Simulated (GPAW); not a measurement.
# Cu2O (Cuprite): changed settings of a GW run in GPAW

What do changed inputs do to GW on Cu2O (Cuprite)?

Method: PBE and many-body steps on it, plane waves, in GPAW 26.7.0.

The database entry behind the starting cell differs from later determinations by our own check (0.1 to 0.3 % short, probably kX units), so it need not match the best structure at ambient conditions.

## 1. The structure

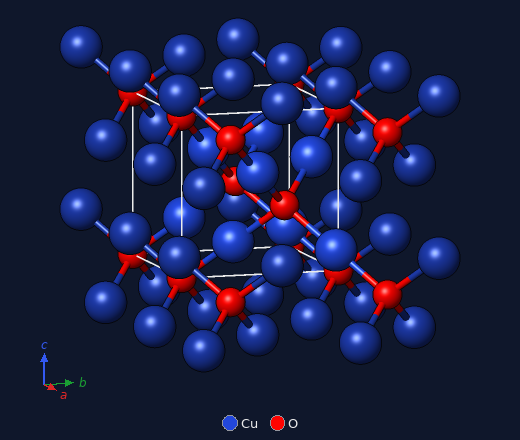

Start, viewed slightly off an axis; copper blue, oxygen red. 2×1×1 cells are drawn. Some periodic images of atoms are drawn too.

Structure file:

```cif
data_structure
_symmetry_space_group_name_H-M 'P 1'
_symmetry_Int_Tables_number 1
_cell_length_a 4.2600
_cell_length_b 4.2600
_cell_length_c 4.2600
_cell_angle_alpha 90.000
_cell_angle_beta 90.000
_cell_angle_gamma 90.000
_cell_volume 77.31
loop_
_atom_site_label
_atom_site_type_symbol
_atom_site_fract_x
_atom_site_fract_y
_atom_site_fract_z
_atom_site_occupancy
Cu1 Cu 0.25000 0.25000 0.25000 1
Cu2 Cu 0.25000 0.75000 0.75000 1
Cu3 Cu 0.75000 0.75000 0.25000 1
Cu4 Cu 0.75000 0.25000 0.75000 1
O5 O 0.00000 0.00000 0.00000 1
O6 O 0.50000 0.50000 0.50000 1
```

The cell and positions come from the Crystallography Open Database and are kept as given unless a step says otherwise.

## 2. Base

This step: GPAW 26.7.0; G0W0 on PBE, plane waves, PAW.

G0W0 replaces the xc potential by the self-energy, built once from these orbitals. Only a window of levels is corrected, while the sums run over the empty bands that the input names.

run.py reads:

```python
import json
import numpy as np
from gpaw.mpi import world
from gpaw.response.g0w0 import G0W0

gw = G0W0('full.gpw',
    filename='gw',
    kpts=[0],
    bands=(26, 30),
    ecut=90,
    nbands=149,
    integrate_gamma='WS',
    ppa=True)
gw.calculate()
res = {mode: {k: v for k, v in r.items() if k != 'sigma_eskwn'}
       for mode, r in gw.all_results.items()}

if world.rank == 0:
    with open('result.json', 'w') as f:
        json.dump(res, f, default=lambda x: x.tolist())
```

On the command line:

```
> mpirun -n 8 gpaw python run.py
```

Numbers of over 12 decimals in the logs are rounded to 6 here.

The program printed:

```text
Using integrator: PointIntegrator
FrequencyGridDescriptor(from 0.000+0.000j to 0.000+27.211j eV, 2 points)
Nonperiodic BCs:  [False False False]
Using integrator: PointIntegrator
FrequencyGridDescriptor(from 0.000+0.000j to 0.000+27.211j eV, 2 points)
Nonperiodic BCs:  [False False False]
  ___  _ _ _
 |   || | | |
 | | || | | |
 |__ ||_____|
 |___|

BZ k-points: Symmetries present (total): 24

  [... matrices ...]
64 k-points: 4 x 4 x 4 Monkhorst-Pack grid + [1/8,1/8,1/8]
10 k-points in the irreducible part of the Brillouin zone
       k-points in crystal coordinates                weights
   0:     0.00000000    0.00000000    0.00000000          1/64
   1:     0.25000000    0.00000000    0.00000000          6/64
   2:     0.25000000    0.25000000    0.00000000         12/64
   3:     0.25000000    0.25000000    0.25000000          8/64
   4:     0.50000000    0.00000000    0.00000000          3/64
   5:     0.50000000    0.25000000    0.00000000         12/64
   6:     0.50000000    0.25000000    0.25000000         12/64
   7:     0.50000000    0.50000000    0.00000000          3/64
   8:     0.50000000    0.50000000    0.25000000          6/64
   9:     0.50000000    0.50000000    0.50000000          1/64

Distributing spins, k-points and bands (1 x 1 x 4) over 8 processes
Number of blocks: 1

Quasi particle states:
k-points (IBZ indices): [0]
Band range: (26, 30)
  [... matrices ...]
Computational parameters:
Plane wave cut-off: 90 eV
Number of bands: 149
Coulomb cutoff: None
Broadening: 0.1 eV

fxc modes: GW
Kernel: RPA
Using Godby-Needs plasmon-pole approximation:
  Fitting energy: i*E0, E0 = 1.000 Hartree
Summing all q:

Calculating screened Coulomb potential
No Coulomb truncation
FrequencyGridDescriptor(from 0.000+0.000j to 0.000+27.211j eV, 2 points)
Removing empty qpoint cache files...

Calculating chi0 body with:
    Ground state adapter containing:
    Number of spins: 1
    Number of kpoints: 64
    Number of irreducible kpoints: 10
    Number of completely occupied states: 28
    Number of partially occupied states: 28
    Occupied states memory: 6.675720 M / cpu

    Linear response parametrization:
    q_c: [0.0, 0.0, 0.0]
    Number of frequency points: 2
    Planewave cutoff: 90.0
    Number of bands: 149
    Number of planewaves: 147
    Broadening (eta): 1e-06
    comm.size: 8
    kncomm.size: 8
    blockcomm.size: 1

    Memory estimate of potentially large arrays:
        chi0_wGG: 0.659454 M / cpu
Integrating chi0 body.

Symmetries of q_c:
    Direct symmetries (Uq -> q): 24
    Indirect symmetries (TUq -> q): 24
In total 48 allowed symmetries.

  [... matrices ...]
10 groups of equivalent kpoints. 84.375% reduction.

Integral kind: response function
Integrating chi0 head and wings.

Symmetries of q_c:
    Direct symmetries (Uq -> q): 24
    Indirect symmetries (TUq -> q): 24
In total 48 allowed symmetries.

  [... matrices ...]
10 groups of equivalent kpoints. 84.375% reduction.

Integral kind: response function wings

Calculating chi0 body with:
    Ground state adapter containing:
    Number of spins: 1
    Number of kpoints: 64
    Number of irreducible kpoints: 10
    Number of completely occupied states: 28
    Number of partially occupied states: 28
    Occupied states memory: 6.675720 M / cpu

[... the further q-points ...]

Results:
f:      Occupation numbers
eps:     KS-eigenvalues [eV]
vxc:     KS vxc [eV]
exx:     Exact exchange [eV]
sigma:   Self-energies [eV]
dsigma:  Self-energy derivatives
Z:       Renormalization factors
qp:      QP-energies [eV]

k-point 0 (0): (0.000, 0.000, 0.000)                GW
band       f     eps     vxc     exx   sigma  dsigma       Z      qp
                                                                   GW
  26   1.000   5.354 -34.692 -41.236   6.315  -0.392   0.719   5.190
  27   1.000   5.354 -34.692 -41.236   6.315  -0.392   0.719   5.190
  28   0.000   5.898 -33.434 -31.332  -1.079  -0.370   0.730   6.644
  29   0.000   6.580 -10.293  -6.943  -3.348  -0.239   0.807   6.581
```

Elapsed: 56 s, on 8 MPI ranks of Intel Xeon Platinum 8259CL at 2.50GHz (Skylake/Cascade Lake), shared host; peak memory 2.7 GiB; 7.4 min of CPU time.

Numbers from this step:

```yaml
g0w0_gap_on_the_points_computed: 1.391 eV
least_direct_g0w0_gap_on_the_computed_points: 1.391 eV
z_at_the_valence_top: 0.7185
z_at_the_conduction_bottom: 0.8071
starting_gap_on_the_mesh: 0.5438 eV
k_of_the_valence_top: 0, 0, 0
k_of_the_conduction_bottom: 0, 0, 0
```

The gap on the mesh goes from 0.54 eV to 1.39 eV, a correction of +0.85 eV.

## 3. Point outside the list

Changes to run.py since step 2:

```diff
@@ -7,6 +7,6 @@
     filename='gw',
-    kpts=[0],
+    kpts=[15],
     bands=(26, 30),
-    ecut=90,
-    nbands=149,
+    ecut=120,
+    nbands=230,
     integrate_gamma='WS',
```

On the command line:

```
> mpirun -n 8 gpaw python run.py
```

The program printed:

```text
Using integrator: PointIntegrator
FrequencyGridDescriptor(from 0.000+0.000j to 0.000+27.211j eV, 2 points)
Nonperiodic BCs:  [False False False]
Using integrator: PointIntegrator
FrequencyGridDescriptor(from 0.000+0.000j to 0.000+27.211j eV, 2 points)
Nonperiodic BCs:  [False False False]
  ___  _ _ _
 |   || | | |
 | | || | | |
 |__ ||_____|
 |___|

--- the script ended with ---
IndexError: index 15 is out of bounds for axis 0 with size 10
```

Wall time 13 s (8 MPI ranks); peak memory 1.3 GiB.

The run stopped with an error after 13 s.

The program's words: IndexError: index 15 is out of bounds for axis 0 with size 10

The fault put into this input: point outside the list.

## 4. Side by side

Times are wall times on 8 MPI ranks of Intel Xeon Platinum 8259CL at 2.50GHz (Skylake/Cascade Lake), shared host, good to a factor of about two.

```csv
run,mesh,bands,screening cutoff (eV),DFT gap (eV),gap on the mesh (eV),direct (eV),time
base,4×4×4,149,90,0.544,1.391,1.391,56 s
```

## 5. Results

```yaml
base: 1.391 eV
known_limits: not at the basis limit; d shell near the gap, gap tends to lie low; coarse k mesh
```

In words: Bands and cutoff are finite, so the gap is not at the basis limit. The miss can reach some tenths of an eV and take either sign; the mesh is an error of its own. These stock PAW sets were not made for GW. In the G0W0 run levels were corrected at 1 k point alone, so a gap called «on the mesh» is the least over those, and an edge elsewhere would be missed. The 4×4×4 mesh is coarse for this cell, which bears on the long-range parts of exchange and screening. A d shell, filled or nearly so, lies near the gap. One-shot GW converges very slowly in bands there, not always from below, and on a semilocal start the gap tends to come out low; starts rich in exact exchange can overshoot instead.

[Paths, hosts, dates, memory and timing lines, banners, echoed tables and standing remarks are left out of the program output.]

[Logs are printed without paths, hosts, clocks, repeated set-up lines and the standing remarks that a program may print on its own settings, such as how far it seeks lower states.]

[Runs of the session that timed out or met a known fault of the program may be left out.]

[Hosts, paths, dates, database ids (printed as entryN), source tags and the programs' standing remarks are cut or masked in the printed files.]
